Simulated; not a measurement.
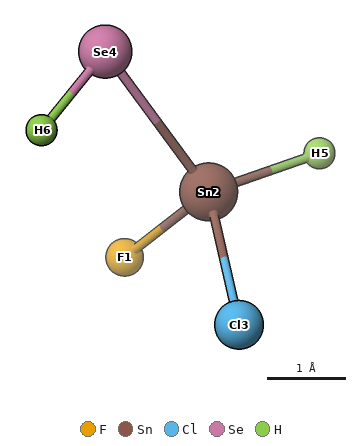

The structure as given in the input (ball-and-stick view, seen at an oblique angle; atoms are numbered from 1 in the order of the input). Sticks mark near contacts. Bond lengths as drawn: Cl–Sn 2.31 Å, F–Sn 1.91 Å, H–Se 1.47 Å, H–Sn 1.70 Å and Se–Sn 2.49 Å.

# Molecular dynamics, with input and output: SnH$_{2}$SeClF

SnH$_{2}$SeClF, SMILES [F][SnH]([Cl])[SeH], computed with RKS PBE-d4/def2-SVP.

The geometry comes from this level: PBE0-D4/def2-TZVP. Figures and captions count atoms from 1; the log counts them from 0 in places.

## The input
```yaml
crystal:
  periodic: [false, false, false]
  atoms:
    - {symbol: F, position_ang: [-0.849142, 0.168139, -1.854341]}
    - {symbol: Sn, position_ang: [0.009109, 0.559562, -0.191172]}
    - {symbol: Cl, position_ang: [2.212382, 0.015882, -0.614942]}
    - {symbol: Se, position_ang: [-0.927042, -0.943939, 1.565458]}
    - {symbol: H, position_ang: [-0.182139, 2.221621, 0.083078]}
    - {symbol: H, position_ang: [-0.221069, -2.085265, 0.965619]}
basis:
  gaussian: {orbitals: def2-SVP}
hamiltonian: {xc: {name: PBE}, dispersion: d4}
md: {timestep: 2 fs, n_steps: 20, ensemble: nvt_langevin, temperature: 1500, initial_velocities: maxwell_boltzmann, friction: 0.01, seed: 827}
```

Run on 4 threads of Arm Neoverse V1, 23 GiB of memory available, shared host.

Launch command:
```bash
dft run in.yaml --threads 4 --pin off --events-out ev --progress --plain --max-ram 10444MiB
```

## What the program printed
```
Functional definition: PBE
  name "PBE"
  cite "Perdew, Burke & Ernzerhof, Phys. Rev. Lett. 77, 3865 (1996) doi:10.1103/PhysRevLett.77.3865"
  parent pbe
  parameter kappa = 0.804
  parameter beta = 0.06672455060314922
  exchange = pbe_x(kappa = kappa, mu = beta*pi^2/3)
  correlation = pbe_c(beta = beta)
1096 factors; their error is unknown
mean field evaluation 1: about -86421.0784 eV, gradient 4.0e1 eV
mean field evaluation 2: about -86390.1741 eV, gradient 1.4e2 eV
mean field evaluation 4: about -86423.6941 eV, gradient 9.9e0 eV
mean field evaluation 8: about -86423.9476 eV, gradient 2.1e-1 eV
mean field evaluation 16: about -86423.8283 eV, gradient 5.8e-5 eV
mean field -86423.82831735 eV, -3176.0171104878 hartree, gradient 2.7e-5 eV, S^2 0.000000; 0 other end points of the search recorded, 0 dependent functions left out
the calculation of the forces begins
reference -86423.82835388 eV, -3176.0171118303 hartree; 42, 42 occupied and 58, 58 virtual orbitals, 1096 factors
md step     0: t =     0.00 fs  T =  1250.0 K  F+E_penalty+E_count = -86424.00349032 eV  E_kin = 0.969450 eV  (27 SCF iters)
these checks for a lower state are left out or cut short: starts, cluster_reference, orbital_swaps, neighbouring_geometries, increment
1096 factors; their error is unknown
mean field -86423.61980977 eV, -3176.0094479755 hartree, gradient 1.1e-5 eV, S^2 0.000000; 0 other end points of the search recorded, 0 dependent functions left out
[... from here on the field's lines of each further geometry are left out, up to the last ...]
md step     1: t =     2.00 fs  T =  1279.9 K  F+E_penalty+E_count = -86423.79441306 eV  E_kin = 0.992658 eV  (28 SCF iters, 7 dispersion substeps)
md step     2: t =     4.00 fs  T =  1488.6 K  F+E_penalty+E_count = -86423.75252917 eV  E_kin = 1.154462 eV  (26 SCF iters, 7 dispersion substeps)
md step     3: t =     6.00 fs  T =  1741.7 K  F+E_penalty+E_count = -86423.82946343 eV  E_kin = 1.350806 eV  (29 SCF iters, 7 dispersion substeps)
md step     4: t =     8.00 fs  T =  1311.8 K  F+E_penalty+E_count = -86423.60276429 eV  E_kin = 1.017364 eV  (30 SCF iters, 7 dispersion substeps)
md step     5: t =    10.00 fs  T =  1201.1 K  F+E_penalty+E_count = -86423.44937908 eV  E_kin = 0.931494 eV  (29 SCF iters, 7 dispersion substeps)
md step     6: t =    12.00 fs  T =  1205.4 K  F+E_penalty+E_count = -86423.44387152 eV  E_kin = 0.934836 eV  (29 SCF iters, 7 dispersion substeps)
md step     7: t =    14.00 fs  T =  1275.0 K  F+E_penalty+E_count = -86423.47377204 eV  E_kin = 0.988864 eV  (28 SCF iters, 7 dispersion substeps)
md step     8: t =    16.00 fs  T =  1206.4 K  F+E_penalty+E_count = -86423.36816181 eV  E_kin = 0.935612 eV  (27 SCF iters, 7 dispersion substeps)
md step     9: t =    18.00 fs  T =  1260.0 K  F+E_penalty+E_count = -86423.33706033 eV  E_kin = 0.977215 eV  (28 SCF iters, 7 dispersion substeps)
md step    10: t =    20.00 fs  T =  1454.6 K  F+E_penalty+E_count = -86423.55240500 eV  E_kin = 1.128160 eV  (28 SCF iters, 7 dispersion substeps)
md step    11: t =    22.00 fs  T =  1687.5 K  F+E_penalty+E_count = -86423.67436739 eV  E_kin = 1.308744 eV  (29 SCF iters, 7 dispersion substeps)
md step    12: t =    24.00 fs  T =  1852.7 K  F+E_penalty+E_count = -86423.64289509 eV  E_kin = 1.436876 eV  (29 SCF iters, 7 dispersion substeps)
md step    13: t =    26.00 fs  T =  1970.4 K  F+E_penalty+E_count = -86423.65102102 eV  E_kin = 1.528151 eV  (29 SCF iters, 7 dispersion substeps)
md step    14: t =    28.00 fs  T =  1916.3 K  F+E_penalty+E_count = -86423.64452222 eV  E_kin = 1.486230 eV  (29 SCF iters, 7 dispersion substeps)
md step    15: t =    30.00 fs  T =  1780.4 K  F+E_penalty+E_count = -86423.54296471 eV  E_kin = 1.380799 eV  (28 SCF iters, 7 dispersion substeps)
md step    16: t =    32.00 fs  T =  1908.3 K  F+E_penalty+E_count = -86423.67305022 eV  E_kin = 1.479972 eV  (28 SCF iters, 7 dispersion substeps)
md step    17: t =    34.00 fs  T =  1654.9 K  F+E_penalty+E_count = -86423.74248008 eV  E_kin = 1.283490 eV  (29 SCF iters, 7 dispersion substeps)
md step    18: t =    36.00 fs  T =  1315.5 K  F+E_penalty+E_count = -86423.45768427 eV  E_kin = 1.020287 eV  (29 SCF iters, 7 dispersion substeps)
md step    19: t =    38.00 fs  T =  1049.3 K  F+E_penalty+E_count = -86423.13570929 eV  E_kin = 0.813773 eV  (28 SCF iters, 7 dispersion substeps)
the calculation of the forces begins
reference -86422.88681767 eV, -3175.9825110128 hartree; 42, 42 occupied and 58, 58 virtual orbitals, 1096 factors
1096 factors; their error is unknown
mean field evaluation 192: about -86422.8868 eV, gradient 2.6e-5 eV
mean field -86422.88678139 eV, -3175.9825096794 hartree, gradient 8.5e-5 eV, S^2 0.000000; 1 other end points of the search recorded, 0 dependent functions left out
the calculation of the forces begins
reference -86422.88681767 eV, -3175.9825110128 hartree; 42, 42 occupied and 58, 58 virtual orbitals, 1096 factors
md step    20: t =    40.00 fs  T =   876.3 K  F+E_penalty+E_count = -86423.06225510 eV  E_kin = 0.679589 eV  (28 SCF iters, 7 dispersion substeps)
```

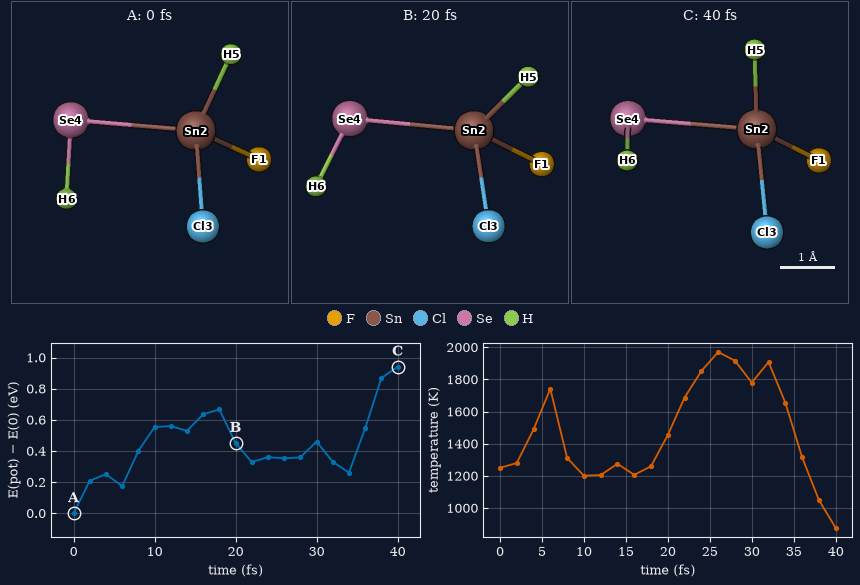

Frames of the molecular dynamics (ball-and-stick, seen at a tilt) above the curves, on which the letters mark them. The trajectory kept here has 21 frames over 40 fs. The temperature starts at 1250 K, ranges from 876 to 1970 K and averages 1588 K over the second half. The potential energy ends 0.941 eV above its first value. After an unweighted best fit of the last frame on the first, the root-mean-square displacement is 0.64 Å, and H6 has moved furthest (1.12 Å).

```
Total energy: -86423.06229138 eV, -3175.9889595527 hartree
Atom 0 at    -0.785094     0.650035    -1.738735 Å, force    -1.041574     0.392975    -1.828223 eV/Å
Atom 1 at     0.078819     0.624657    -0.076171 Å, force     1.548692    -2.011485     0.840989 eV/Å
Atom 2 at     2.331084    -0.104020    -0.781372 Å, force    -1.016848     0.422858     0.460974 eV/Å
Atom 3 at    -1.028462    -1.134423     1.433124 Å, force     2.639351    -0.286950    -0.204907 eV/Å
Atom 4 at     0.019901     1.778911     1.067258 Å, force     0.215405     1.666140     0.534905 eV/Å
Atom 5 at     0.650427    -1.254737     1.524411 Å, force    -2.345026    -0.183538     0.196263 eV/Å
Dipole moment:    -0.101571     0.361511     0.401034 e Å
```

## Trajectory as extended XYZ (Å, eV, eV/Å), 21 frames, from step=0 to step=20
```
6
Properties=species:S:1:pos:R:3:forces:R:3 step=0 time_fs=0.0 energy=-86424.00349 temperature=1250.0
F    -0.8491    0.1681   -1.8543   -0.5296  -0.2211  -1.0166
Sn    0.0091    0.5596   -0.1912   -0.0324   0.3238   0.6886
Cl    2.2124    0.0159   -0.6149    0.7844  -0.1889  -0.1302
Se   -0.9270   -0.9439    1.5655   -0.3546  -0.0183   0.5202
H    -0.1821    2.2216    0.0831   -0.0426   0.3581   0.0859
H    -0.2211   -2.0853    0.9656    0.1749  -0.2536  -0.1478
6
Properties=species:S:1:pos:R:3:forces:R:3 step=1 time_fs=2.0 energy=-86423.79441 temperature=1279.9
F    -0.8523    0.1848   -1.8701   -0.2731  -0.1791  -0.4718
Sn    0.0182    0.5603   -0.1810   -0.4729  -0.0998  -0.0339
Cl    2.2043    0.0202   -0.6264    1.0091  -0.2750  -0.1359
Se   -0.9349   -0.9496    1.5597   -1.8488   2.4223   1.6899
H    -0.1620    2.2134   -0.0443   -0.0861   0.7358   0.2645
H    -0.2750   -2.0295    1.0503    1.6718  -2.6041  -1.3128
6
Properties=species:S:1:pos:R:3:forces:R:3 step=2 time_fs=4.0 energy=-86423.75253 temperature=1488.6
F    -0.8551    0.2055   -1.8822   -0.0791  -0.1694  -0.0296
Sn    0.0281    0.5628   -0.1696   -0.8972   0.1095  -0.6040
Cl    2.1968    0.0247   -0.6379    1.2467  -0.3721  -0.1502
Se   -0.9427   -0.9562    1.5536   -1.8749   2.4056   1.6127
H    -0.1184    2.2403   -0.1769   -0.0767   0.5122   0.3863
H    -0.2712   -2.0545    1.0918    1.6813  -2.4858  -1.2152
6
Properties=species:S:1:pos:R:3:forces:R:3 step=3 time_fs=6.0 energy=-86423.82946 temperature=1741.7
F    -0.8576    0.2264   -1.8884    0.0477  -0.1769   0.2867
Sn    0.0385    0.5651   -0.1581   -1.2624   0.8797  -1.1113
Cl    2.1896    0.0307   -0.6512    1.4970  -0.4703  -0.1772
Se   -0.9504   -0.9645    1.5458   -0.4170  -0.0830   0.6504
H    -0.0671    2.2996   -0.3010   -0.0493  -0.2272   0.5564
H    -0.1980   -2.1626    1.1074    0.1839   0.0776  -0.2051
6
Properties=species:S:1:pos:R:3:forces:R:3 step=4 time_fs=8.0 energy=-86423.60276 temperature=1311.8
F    -0.8606    0.2480   -1.8935    0.1542  -0.1759   0.5563
Sn    0.0487    0.5667   -0.1474   -1.5464   1.5230  -1.5834
Cl    2.1832    0.0363   -0.6663    1.7239  -0.5582  -0.2122
Se   -0.9567   -0.9730    1.5354    0.3834  -1.4063   0.3049
H    -0.0192    2.3558   -0.3946   -0.0571  -0.8097   0.7437
H    -0.1183   -2.2521    1.1337   -0.6581   1.4271   0.1908
6
Properties=species:S:1:pos:R:3:forces:R:3 step=5 time_fs=10.0 energy=-86423.44938 temperature=1201.1
F    -0.8610    0.2671   -1.9010    0.2670  -0.1480   0.8415
Sn    0.0592    0.5690   -0.1364   -1.7205   1.7791  -2.0014
Cl    2.1795    0.0375   -0.6828    1.8670  -0.6248  -0.2367
Se   -0.9614   -0.9805    1.5245    0.4354  -1.5477   0.3981
H     0.0314    2.3838   -0.4471   -0.1016  -1.0376   0.8650
H    -0.0863   -2.2706    1.1878   -0.7472   1.5791   0.1335
6
Properties=species:S:1:pos:R:3:forces:R:3 step=6 time_fs=12.0 energy=-86423.44387 temperature=1205.4
F    -0.8585    0.2844   -1.9089    0.3589  -0.1108   1.0937
Sn    0.0698    0.5723   -0.1261   -1.7547   1.6215  -2.2840
Cl    2.1807    0.0368   -0.6998    1.9083  -0.6720  -0.2413
Se   -0.9668   -0.9887    1.5148    0.0534  -1.0578   0.6159
H     0.0924    2.3696   -0.4648   -0.1778  -0.9163   0.9063
H    -0.1002   -2.2496    1.2657   -0.3882   1.1354  -0.0907
6
Properties=species:S:1:pos:R:3:forces:R:3 step=7 time_fs=14.0 energy=-86423.47377 temperature=1275.0
F    -0.8573    0.3050   -1.9154    0.4217  -0.0726   1.2856
Sn    0.0792    0.5770   -0.1180   -1.7363   0.9218  -2.3283
Cl    2.1833    0.0358   -0.7162    1.9057  -0.7222  -0.2429
Se   -0.9725   -0.9982    1.5069   -0.7598   0.1017   0.8034
H     0.1651    2.3060   -0.4406   -0.2616  -0.2877   0.8280
H    -0.1305   -2.1982    1.3497    0.4303   0.0591  -0.3458
6
Properties=species:S:1:pos:R:3:forces:R:3 step=8 time_fs=16.0 energy=-86423.36816 temperature=1206.4
F    -0.8554    0.3284   -1.9190    0.4545  -0.0241   1.4140
Sn    0.0864    0.5829   -0.1114   -1.7337  -0.3432  -2.1626
Cl    2.1854    0.0321   -0.7338    1.8496  -0.7618  -0.2417
Se   -0.9767   -1.0087    1.5001   -1.8868   1.6668   0.8365
H     0.2365    2.2240   -0.3716   -0.2688   0.8904   0.6344
H    -0.1473   -2.1350    1.4169    1.5852  -1.4281  -0.4807
6
Properties=species:S:1:pos:R:3:forces:R:3 step=9 time_fs=18.0 energy=-86423.33706 temperature=1260.0
F    -0.8481    0.3559   -1.9180    0.4450   0.0316   1.4460
Sn    0.0914    0.5886   -0.1064   -1.7317  -1.6309  -1.9599
Cl    2.1889    0.0268   -0.7501    1.7209  -0.7605  -0.2314
Se   -0.9805   -1.0190    1.4940   -1.8745   1.6072   0.6543
H     0.2917    2.1680   -0.2597   -0.1682   2.0959   0.4871
H    -0.1026   -2.1125    1.4585    1.6085  -1.3433  -0.3962
6
Properties=species:S:1:pos:R:3:forces:R:3 step=10 time_fs=20.0 energy=-86423.55240 temperature=1454.6
F    -0.8391    0.3860   -1.9161    0.4377   0.1040   1.4577
Sn    0.0951    0.5927   -0.1023   -1.4884  -1.3397  -1.9493
Cl    2.1964    0.0208   -0.7615    1.4978  -0.6976  -0.2014
Se   -0.9835   -1.0285    1.4895   -0.5897   0.0847   0.4925
H     0.3379    2.1918   -0.1111   -0.2022   1.7086   0.4964
H     0.0077   -2.1266    1.4890    0.3447   0.1401  -0.2959
6
Properties=species:S:1:pos:R:3:forces:R:3 step=11 time_fs=22.0 energy=-86423.67437 temperature=1687.5
F    -0.8310    0.4175   -1.9138    0.4388   0.1719   1.4666
Sn    0.0974    0.5956   -0.0978   -0.9614   0.2216  -1.7968
Cl    2.2082    0.0123   -0.7679    1.1867  -0.5804  -0.1419
Se   -0.9863   -1.0380    1.4854    0.5165  -0.9876   0.4419
H     0.3786    2.2893    0.0611   -0.4252   0.0279   0.3059
H     0.1287   -2.1365    1.5186   -0.7553   1.1466  -0.2756
6
Properties=species:S:1:pos:R:3:forces:R:3 step=12 time_fs=24.0 energy=-86423.64289 temperature=1852.7
F    -0.8246    0.4499   -1.9082    0.4254   0.2153   1.4192
Sn    0.0983    0.5985   -0.0943   -0.5387   1.2624  -1.3863
Cl    2.2217    0.0006   -0.7724    0.8514  -0.4376  -0.0645
Se   -0.9898   -1.0490    1.4815    0.9652  -1.1928   0.3673
H     0.3885    2.3874    0.2561   -0.5406  -1.1325  -0.0919
H     0.2190   -2.0899    1.5269   -1.1628   1.2853  -0.2437
6
Properties=species:S:1:pos:R:3:forces:R:3 step=13 time_fs=26.0 energy=-86423.65102 temperature=1970.4
F    -0.8183    0.4821   -1.8969    0.3787   0.2359   1.2835
Sn    0.0984    0.6012   -0.0913   -0.2694   1.6546  -0.8694
Cl    2.2378   -0.0124   -0.7752    0.5102  -0.2904   0.0257
Se   -0.9934   -1.0615    1.4784    0.7165  -0.7339   0.2166
H     0.3636    2.4399    0.4615   -0.5073  -1.6237  -0.5042
H     0.2579   -1.9767    1.5108   -0.8287   0.7575  -0.1523
6
Properties=species:S:1:pos:R:3:forces:R:3 step=14 time_fs=28.0 energy=-86423.64452 temperature=1916.3
F    -0.8106    0.5118   -1.8793    0.2783   0.2485   1.0403
Sn    0.0972    0.6036   -0.0884   -0.0653   1.6768  -0.3218
Cl    2.2538   -0.0249   -0.7754    0.2076  -0.1667   0.1113
Se   -0.9977   -1.0743    1.4748   -0.5528   0.2729   0.0391
H     0.3265    2.4252    0.6516   -0.4185  -1.6972  -0.8393
H     0.2549   -1.8203    1.4924    0.5507  -0.3343  -0.0295
6
Properties=species:S:1:pos:R:3:forces:R:3 step=15 time_fs=30.0 energy=-86423.54297 temperature=1780.4
F    -0.8052    0.5372   -1.8584    0.1471   0.2671   0.7250
Sn    0.0955    0.6073   -0.0863    0.0837   1.4545   0.1634
Cl    2.2680   -0.0377   -0.7753   -0.0542  -0.0589   0.1889
Se   -1.0031   -1.0868    1.4690   -2.3069   1.1256  -0.1438
H     0.2814    2.3478    0.8012   -0.3012  -1.5006  -1.0537
H     0.2583   -1.6557    1.4838    2.4314  -1.2876   0.1203
6
Properties=species:S:1:pos:R:3:forces:R:3 step=16 time_fs=32.0 energy=-86423.67305 temperature=1908.3
F    -0.8034    0.5608   -1.8342   -0.0106   0.2900   0.3425
Sn    0.0939    0.6127   -0.0845    0.2321   0.9306   0.4886
Cl    2.2834   -0.0508   -0.7748   -0.3034   0.0528   0.2605
Se   -1.0095   -1.0978    1.4619   -1.4088   0.5928  -0.2795
H     0.2268    2.2222    0.8940   -0.1522  -1.0219  -1.0629
H     0.3397   -1.5228    1.4927    1.6430  -0.8443   0.2507
6
Properties=species:S:1:pos:R:3:forces:R:3 step=17 time_fs=34.0 energy=-86423.74248 temperature=1654.9
F    -0.7999    0.5824   -1.8114   -0.1936   0.3144  -0.0756
Sn    0.0912    0.6180   -0.0823    0.4030  -0.0257   0.5036
Cl    2.2968   -0.0648   -0.7736   -0.5165   0.1635   0.3195
Se   -1.0156   -1.1075    1.4543    1.0516  -0.1095  -0.2748
H     0.1655    2.0670    0.9412    0.0132  -0.1396  -0.7200
H     0.4819   -1.4249    1.5040   -0.7576  -0.2030   0.2473
6
Properties=species:S:1:pos:R:3:forces:R:3 step=18 time_fs=36.0 energy=-86423.45768 temperature=1315.5
F    -0.7930    0.6027   -1.7886   -0.4320   0.3361  -0.5834
Sn    0.0872    0.6218   -0.0801    0.6943  -1.2244   0.2642
Cl    2.3087   -0.0784   -0.7740   -0.6998   0.2623   0.3694
Se   -1.0207   -1.1165    1.4467    2.3631  -0.3162  -0.2372
H     0.1098    1.9211    0.9741    0.1351   0.9893  -0.0203
H     0.6044   -1.3528    1.5069   -2.0607  -0.0471   0.2072
6
Properties=species:S:1:pos:R:3:forces:R:3 step=19 time_fs=38.0 energy=-86423.13571 temperature=1049.3
F    -0.7869    0.6257   -1.7636   -0.7307   0.3605  -1.1998
Sn    0.0829    0.6240   -0.0782    1.1212  -2.0038   0.2580
Cl    2.3203   -0.0912   -0.7770   -0.8663   0.3489   0.4156
Se   -1.0251   -1.1256    1.4392    2.7551  -0.3420  -0.2088
H     0.0621    1.8191    1.0177    0.1869   1.7097   0.5562
H     0.6660   -1.3005    1.5134   -2.4661  -0.0734   0.1789
6
Properties=species:S:1:pos:R:3:forces:R:3 step=20 time_fs=40.0 energy=-86423.06225 temperature=876.3
F    -0.7851    0.6500   -1.7387   -1.0416   0.3930  -1.8282
Sn    0.0788    0.6247   -0.0762    1.5487  -2.0115   0.8410
Cl    2.3311   -0.1040   -0.7814   -1.0168   0.4229   0.4610
Se   -1.0285   -1.1344    1.4331    2.6394  -0.2869  -0.2049
H     0.0199    1.7789    1.0673    0.2154   1.6661   0.5349
H     0.6504   -1.2547    1.5244   -2.3450  -0.1835   0.1963
```

## Summary

| quantity | value |
| --- | --- |
| outcome | finished |
| mean temperature over the second half | 1588 K |
| trajectory | 20 steps, 40 fs |
| ensemble | nvt_langevin |
| temperature in the input | 1500 K |
| time step | 2 fs |
| potential energy (last step) | −86423.0623 eV |
| mean-field energy (last step) | −86422.8868 eV |
| dispersion energy (last step) | −0.1755 eV |
| SCF solution under orbital rotations (last step) | stable |
| largest force (length of the vector) (last step) | 2.674 eV/Å |
| dipole moment (last step) | 2.64 D |
| wall time | 25 s (CPU time 88 s) |
| peak memory | 0.16 GiB |

So short a trajectory is not equilibrated. The logged temperature at the start can lie below the typed one, since it is counted over all degrees of freedom.
